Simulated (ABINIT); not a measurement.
## Elastic calculation, with input and output: YS (part 1 of 2)

The run: elastic calculation of YS (Fm-3m, 2 atoms in the cell). Method and program: Kohn-Sham DFT of a periodic cell, LDA, PseudoDojo NC SR LDA v0.4.1 standard, no spin polarisation (ABINIT 10.8.3).

The structure derives from an entry of the Crystallography Open Database.

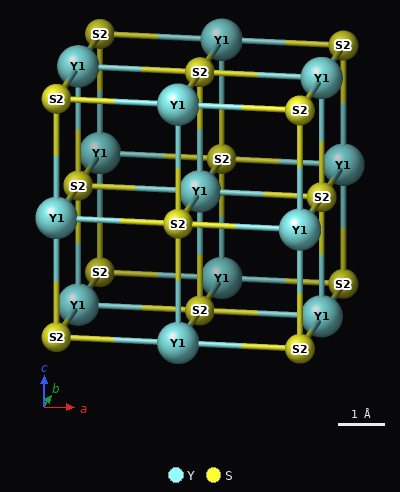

Fig. 1: The structure (ball-and-stick view of the cell 4 times as large as that of the calculation, set on its symmetry axes, seen slightly off an axis; atoms are numbered from 1 in the order of the input). An atom can appear more than once, as a periodic image.

## The input
```
# Datasets
ndtset 2

# Pseudopotentials
pp_dirpath "./"
pseudos "Y.upf, S.upf"

# Structure
acell 3*1.0 Angstrom
rprim
     0.0000000000     2.7083125000     2.7083125000
     2.7083125000     0.0000000000     2.7083125000
     2.7083125000     2.7083125000     0.0000000000
ntypat 2
znucl 39 16
natom 2
typat 1 2
chkprim 0
chksymtnons 0
tolsym 1.0e-6
xred
            1/2            1/2            1/2
            0.0            0.0            0.0

# Plane-wave basis
ecut 36.0
ecutsm 0.5

# k points
ngkpt 4 4 4
nshiftk 4
shiftk
     0.5000000000     0.5000000000     0.5000000000
     0.5000000000     0.0000000000     0.0000000000
     0.0000000000     0.5000000000     0.0000000000
     0.0000000000     0.0000000000     0.5000000000

# Exchange and correlation
ixc 7

# Bands and occupations
nband 17
occopt 3
tsmear 0.05 eV

# SCF cycle
nstep 80

# Output
prteig 0
prtebands 0
prtwf 0
prtden 0
prtpot 0

# Dataset 1: ground state
kptopt1 1
tolvrs1 1.0e-15
prtwf1 1
tolwfr1 1.0e-14
nbdbuf1 4
nline1 6

# Dataset 2: response at q = 0 to atomic displacements, strain
rfphon2 1
rfstrs2 3
rfatpol2 1 2
rfdir2 1 1 1
getwfk2 1
kptopt2 2
nqpt2 1
qpt2 0.0 0.0 0.0
tolvrs2 1.0e-9
```

## File mrgddb.in
```
merged_DDB
YS
2
runo_DS1_DDB
runo_DS2_DDB
```

## File anaddb.abi
```
ddb_filepath "merged_DDB"
output_file "anaddb.abo"
outdata_prefix "ana"
asr 1
chneut 0
dipdip 0
dieflag 0
enunit 0
elaflag 5
instrflag 1
eivec 1
nph1l 1
qph1l 0.0 0.0 0.0 1.0
```

Hardware: 1 thread of Arm Neoverse V1, 112 GiB of memory available, shared host.

Launch command:
```bash
abinit run.abi > log 2>&1
mrgddb < mrgddb.in > mrgddb.log 2>&1
anaddb anaddb.abi > anaddb.log 2>&1
```

## Log
```
.Version 10.8.3 of ABINIT
 DATASET    1 : space group Fm -3 m (#225); Bravais cF (face-center cubic)
================================================================================
 Values of the parameters that define the memory need for DATASET  1.
     intxc =       0    ionmov =       0      iscf =       7    lmnmax =       6
     lnmax =       6     mgfft =      40  mpssoang =       3    mqgrid =    3001
     natom =       2  nloc_mem =       1    nspden =       1   nspinor =       1
    nsppol =       1      nsym =      48    n1xccc =    2501    ntypat =       2
    occopt =       3   xclevel =       1
       mpw =        2778          nfft =       64000          nkpt =          10
================================================================================
================================================================================

 DATASET    2 : space group Fm -3 m (#225); Bravais cF (face-center cubic)
================================================================================
 Values of the parameters that define the memory need for DATASET  2 (RF).
     intxc =       0      iscf =       7    lmnmax =       6     lnmax =       6
     mgfft =      40  mpssoang =       3    mqgrid =    3001     natom =       2
  nloc_mem =       1    nspden =       1   nspinor =       1    nsppol =       1
      nsym =      48    n1xccc =    2501    ntypat =       2    occopt =       3
   xclevel =       1
      nfft =       64000          nkpt =         128
================================================================================
================================================================================

--------------------------------------------------------------------------------
------------- Echo of variables that govern the present computation ------------
--------------------------------------------------------------------------------
 -outvars: echo values of preprocessed input variables --------
            acell      1.8897261259E+00  1.8897261259E+00  1.8897261259E+00 Bohr
              amu      8.89058500E+01  3.20660000E+01
          chkprim           0
      chksymtnons           0
             ecut      3.60000000E+01 Hartree
           ecutsm      5.00000000E-01 Hartree
           getwfk1          0
           getwfk2          1
              ixc           7
           jdtset        1    2
                       outvar_i_n : Printing only first  50 k-points.
           kptopt1          1
           kptopt2          2
         kptrlatt        4   -4    4     -4    4    4     -4   -4    4
          kptrlen      4.09437511E+01
            natom           2
            nband1         17
            nband2         17
           nbdbuf1          4
           nbdbuf2          2
           ndtset           2
            ngfft          40      40      40
             nkpt1         10
             nkpt2        128
            nline1          6
            nline2          4
             nqpt1          0
             nqpt2          1
            nstep          80
             nsym          48
           ntypat           2
                       prtocc : prtvol=0, do not print more k-points.
           occopt           3
        optdriver1          0
        optdriver2          1
           prtden           0
        prtebands           0
           prteig           0
            prtwf1          1
            prtwf2          0
           rfphon1          0
           rfphon2          1
           rfstrs1          0
           rfstrs2          3
            rprim      0.0000000000E+00  2.7083125000E+00  2.7083125000E+00
                       2.7083125000E+00  0.0000000000E+00  2.7083125000E+00
                       2.7083125000E+00  2.7083125000E+00  0.0000000000E+00
           shiftk      5.00000000E-01  5.00000000E-01  5.00000000E-01
          spgroup         225
           tolsym      1.00000000E-06
           tolvrs1     1.00000000E-15
           tolvrs2     1.00000000E-09
           tolwfr1     1.00000000E-14
           tolwfr2     0.00000000E+00
           tsmear      1.83746611E-03 Hartree
            typat      1  2
                       outvars : Printing only first  50 k-points.
           xangst      2.7083125000E+00  2.7083125000E+00  2.7083125000E+00
                       0.0000000000E+00  0.0000000000E+00  0.0000000000E+00
            xcart      5.1179688884E+00  5.1179688884E+00  5.1179688884E+00
                       0.0000000000E+00  0.0000000000E+00  0.0000000000E+00
             xred      5.0000000000E-01  5.0000000000E-01  5.0000000000E-01
                       0.0000000000E+00  0.0000000000E+00  0.0000000000E+00
            znucl       39.00000   16.00000

================================================================================

 chkinp: Checking input parameters for consistency, jdtset=   1.

 chkinp: Checking input parameters for consistency, jdtset=   2.

================================================================================
== DATASET  1 ==================================================================

--- !DatasetInfo
iteration_state: {dtset: 1, }
dimensions: {natom: 2, nkpt: 10, mband: 17, nsppol: 1, nspinor: 1, nspden: 1, mpw: 2778, }
cutoff_energies: {ecut:  36.0, pawecutdg:  -1.0, }
electrons: {nelect:   1.70000000E+01, charge:   0.00000000E+00, occopt:   3.00000000E+00, tsmear:   1.83746611E-03, }
meta: {optdriver: 0, ionmov: 0, optcell: 0, iscf: 7, paral_kgb: 0, }
...

 Exchange-correlation functional for the present dataset will be:
  LDA: Perdew-Wang 92 LSD fit to Ceperley-Alder data - ixc=7
  J.P.Perdew and Y.Wang, PRB 45, 13244 (1992)

 Real(R)+Recip(G) space primitive vectors, cartesian coordinates (Bohr,Bohr^-1):
 R(1)=  0.0000000  5.1179689  5.1179689  G(1)= -0.0976950  0.0976950  0.0976950
 R(2)=  5.1179689  0.0000000  5.1179689  G(2)=  0.0976950 -0.0976950  0.0976950
 R(3)=  5.1179689  5.1179689  0.0000000  G(3)=  0.0976950  0.0976950 -0.0976950
 Unit cell volume ucvol=  2.6811612E+02 bohr^3
 Angles (23,13,12)=  6.00000000E+01  6.00000000E+01  6.00000000E+01 degrees

 getcut: wavevector=  0.0000  0.0000  0.0000  ngfft=  40  40  40
         ecut(hartree)=     36.000   => boxcut(ratio)=   2.04612

--- Pseudopotential description ------------------------------------------------
- pspini: atom type   1  psp file is ./Y.upf
  39.00000  11.00000  180309                  znucl, zion, pspdat
12 -1012 2 -1 1724                            pspcod,pspxc,lmax,lloc,mmax
     nproj     2     2     2

- pspini: atom type   2  psp file is ./S.upf
  16.00000   6.00000  180309                  znucl, zion, pspdat
12 -1012 2 -1 1132                            pspcod,pspxc,lmax,lloc,mmax
     nproj     2     2     2

   4.61356209E+02                                ecore*ucvol(ha*bohr**3)
--------------------------------------------------------------------------------

================================================================================

--- !BeginCycle
iteration_state: {dtset: 1, }
solver: {iscf: 7, nstep: 80, nline: 6, wfoptalg: 0, }
tolerances: {tolwfr: 1.00E-14, tolvrs: 1.00E-15, }
...

     iter   Etot(hartree)      deltaE(h)  residm     vres2
 ETOT  1  -52.044969453512    -5.204E+01 2.740E-02 7.841E+01
 ETOT  2  -52.074886920543    -2.992E-02 9.911E-07 1.782E+01
 ETOT  3  -52.077404803621    -2.518E-03 5.399E-05 4.207E-02
 ETOT  4  -52.077410493157    -5.690E-06 1.932E-07 4.869E-04
 ETOT  5  -52.077410585958    -9.280E-08 2.154E-09 1.026E-05
 ETOT  6  -52.077410586494    -5.363E-10 2.830E-11 6.044E-07
 ETOT  7  -52.077410586583    -8.900E-11 3.202E-12 5.426E-09
 ETOT  8  -52.077410586586    -3.055E-12 1.581E-14 1.860E-11
 ETOT  9  -52.077410586583     2.949E-12 7.818E-15 8.343E-13
 ETOT 10  -52.077410586582     7.745E-13 7.876E-15 6.453E-14
 ETOT 11  -52.077410586585    -2.807E-12 7.899E-15 9.632E-16

 At SCF step   11  max residual=  7.90E-15 < tolwfr=  1.00E-14 AND vres2   =  9.63E-16 < tolvrs=  1.00E-15 =>converged.

 Cartesian components of stress tensor (hartree/bohr^3)
  sigma(1 1)= -1.16135078E-05  sigma(3 2)=  0.00000000E+00
  sigma(2 2)= -1.16135078E-05  sigma(3 1)=  0.00000000E+00
  sigma(3 3)= -1.16135078E-05  sigma(2 1)=  0.00000000E+00

--- !ResultsGS
iteration_state: {dtset: 1, }
comment   : Summary of ground state results
lattice_vectors:
- [  0.0000000,   5.1179689,   5.1179689, ]
- [  5.1179689,   0.0000000,   5.1179689, ]
- [  5.1179689,   5.1179689,   0.0000000, ]
lattice_lengths: [   7.23790,    7.23790,    7.23790, ]
lattice_angles: [ 60.000,  60.000,  60.000, ] # degrees, (23, 13, 12)
lattice_volume:   2.6811612E+02
convergence: {deltae: -2.807E-12, res2:  9.632E-16, residm:  7.899E-15, diffor: null, }
etotal    :  -5.20774106E+01
entropy   :   0.00000000E+00
fermie    :   3.71327057E-01
cartesian_stress_tensor: # hartree/bohr^3
- [ -1.16135078E-05,   0.00000000E+00,   0.00000000E+00, ]
- [  0.00000000E+00,  -1.16135078E-05,   0.00000000E+00, ]
- [  0.00000000E+00,   0.00000000E+00,  -1.16135078E-05, ]
pressure_GPa:   3.4168E-01
xred      :
- [  5.0000E-01,   5.0000E-01,   5.0000E-01,  Y]
- [  0.0000E+00,   0.0000E+00,   0.0000E+00,  S]
cartesian_forces: # hartree/bohr
- [ -0.00000000E+00,  -0.00000000E+00,  -0.00000000E+00, ]
- [ -0.00000000E+00,  -0.00000000E+00,  -0.00000000E+00, ]
force_length_stats: {min:   0.00000000E+00, max:   0.00000000E+00, mean:   0.00000000E+00, }
...

 Integrated electronic density in atomic spheres:
 ------------------------------------------------
 Atom  Sphere_radius  Integrated_density
    1        2.00000          7.53767701
    2        2.00000          4.00684422
================================================================================

 ----iterations are completed or convergence reached----

 Mean square residual over all n,k,spin=   24.826E-16; max=  78.993E-16
 reduced coordinates (array xred) for    2 atoms
       0.500000000000      0.500000000000      0.500000000000
       0.000000000000      0.000000000000      0.000000000000
 rms dE/dt=  0.0000E+00; max dE/dt=  0.0000E+00; dE/dt below (all hartree)
    1       0.000000000000      0.000000000000      0.000000000000
    2       0.000000000000      0.000000000000      0.000000000000

 cartesian coordinates (angstrom) at end:
    1      2.70831250000000     2.70831250000000     2.70831250000000
    2      0.00000000000000     0.00000000000000     0.00000000000000

 cartesian forces (hartree/bohr) at end:
    1     -0.00000000000000    -0.00000000000000    -0.00000000000000
    2     -0.00000000000000    -0.00000000000000    -0.00000000000000
 frms,max,avg= 0.0000000E+00 0.0000000E+00   0.000E+00  0.000E+00  0.000E+00 h/b

 cartesian forces (eV/Angstrom) at end:
    1     -0.00000000000000    -0.00000000000000    -0.00000000000000
    2     -0.00000000000000    -0.00000000000000    -0.00000000000000
 frms,max,avg= 0.0000000E+00 0.0000000E+00   0.000E+00  0.000E+00  0.000E+00 e/A
 length scales=  1.889726125908  1.889726125908  1.889726125908 bohr
              =  1.000000000000  1.000000000000  1.000000000000 angstroms
 Fermi (or HOMO) energy (hartree) =   0.37133   Average Vxc (hartree)=  -0.41012
 Eigenvalues (hartree) for nkpt=  10  k points:
 kpt#   1, nband= 17, wtk=  0.09375, kpt= -0.1250 -0.2500  0.0000 (reduced coord)
  -1.21175   -0.48460   -0.47819   -0.47783   -0.16438    0.16549    0.21365    0.21996
   0.34624    0.41626    0.41867    0.44155    0.46076    0.55121    0.69507    0.73067
   0.73312
      occupation numbers for kpt#   1
   2.00000    2.00000    2.00000    2.00000    2.00000    2.00000    2.00000    2.00000
   2.00000    0.00000    0.00000    0.00000    0.00000    0.00000    0.00000    0.00000
   0.00000
 prteigrs : prtvol=0 or 1, do not print more k-points.

--- !EnergyTerms
iteration_state     : {dtset: 1, }
comment             : Components of total free energy in Hartree
kinetic             :  1.56311446673362E+01
hartree             :  6.41867832567924E+00
xc                  : -1.12288940429785E+01
Ewald energy        : -4.21880293370810E+01
psp_core            :  1.72073284969808E+00
local_psp           : -2.81744655011389E+01
non_local_psp       :  5.74383609815463E+00
internal            : -5.20769969403302E+01
'-kT*entropy'       : -4.13646255026928E-04
total_energy        : -5.20774105865852E+01
total_energy_eV     : -1.41709853416211E+03
band_energy         : -4.21179597097236E+00
...

 Cartesian components of stress tensor (hartree/bohr^3)
  sigma(1 1)= -1.16135078E-05  sigma(3 2)=  0.00000000E+00
  sigma(2 2)= -1.16135078E-05  sigma(3 1)=  0.00000000E+00
  sigma(3 3)= -1.16135078E-05  sigma(2 1)=  0.00000000E+00

-Cartesian components of stress tensor (GPa)         [Pressure=  3.4168E-01 GPa]
- sigma(1 1)= -3.41681197E-01  sigma(3 2)=  0.00000000E+00
- sigma(2 2)= -3.41681197E-01  sigma(3 1)=  0.00000000E+00
- sigma(3 3)= -3.41681197E-01  sigma(2 1)=  0.00000000E+00

================================================================================
== DATASET  2 ==================================================================

--- !DatasetInfo
iteration_state: {dtset: 2, }
dimensions: {natom: 2, nkpt: 128, mband: 17, nsppol: 1, nspinor: 1, nspden: 1, mpw: 2778, }
cutoff_energies: {ecut:  36.0, pawecutdg:  -1.0, }
electrons: {nelect:   1.70000000E+01, charge:   0.00000000E+00, occopt:   3.00000000E+00, tsmear:   1.83746611E-03, }
meta: {optdriver: 1, rfphon: 1, rfstrs: 3, }
...

 mkfilename : getwfk/=0, take file _WFK from output of DATASET   1.

 Exchange-correlation functional for the present dataset will be:
  LDA: Perdew-Wang 92 LSD fit to Ceperley-Alder data - ixc=7
  J.P.Perdew and Y.Wang, PRB 45, 13244 (1992)

 Real(R)+Recip(G) space primitive vectors, cartesian coordinates (Bohr,Bohr^-1):
 R(1)=  0.0000000  5.1179689  5.1179689  G(1)= -0.0976950  0.0976950  0.0976950
 R(2)=  5.1179689  0.0000000  5.1179689  G(2)=  0.0976950 -0.0976950  0.0976950
 R(3)=  5.1179689  5.1179689  0.0000000  G(3)=  0.0976950  0.0976950 -0.0976950
 Unit cell volume ucvol=  2.6811612E+02 bohr^3
 Angles (23,13,12)=  6.00000000E+01  6.00000000E+01  6.00000000E+01 degrees
 setup1 : take into account q-point for computing boxcut.

 getcut: wavevector=  0.0000  0.0000  0.0000  ngfft=  40  40  40
         ecut(hartree)=     36.000   => boxcut(ratio)=   2.04612
--------------------------------------------------------------------------------

 symkchk : k-point set has full space-group symmetry.

 ==>  initialize data related to q vector <==

 The list of irreducible perturbations for this q vector is:
    1)    idir= 1    ipert=   1
    2)    idir= 1    ipert=   2
    3)    idir= 1    ipert=   5
    4)    idir= 2    ipert=   5
    5)    idir= 3    ipert=   5
    6)    idir= 1    ipert=   6
    7)    idir= 2    ipert=   6
    8)    idir= 3    ipert=   6

================================================================================

 The perturbation idir=   2  ipert=   1 is
 symmetric of a previously calculated perturbation.
 So, its SCF calculation is not needed.

 The perturbation idir=   3  ipert=   1 is
 symmetric of a previously calculated perturbation.
 So, its SCF calculation is not needed.
```

The LDA elastic-constant run behind this (2 atoms in its input) took 6.9 min (wall time) on one thread of Arm Neoverse V1. The machine was shared with other jobs.
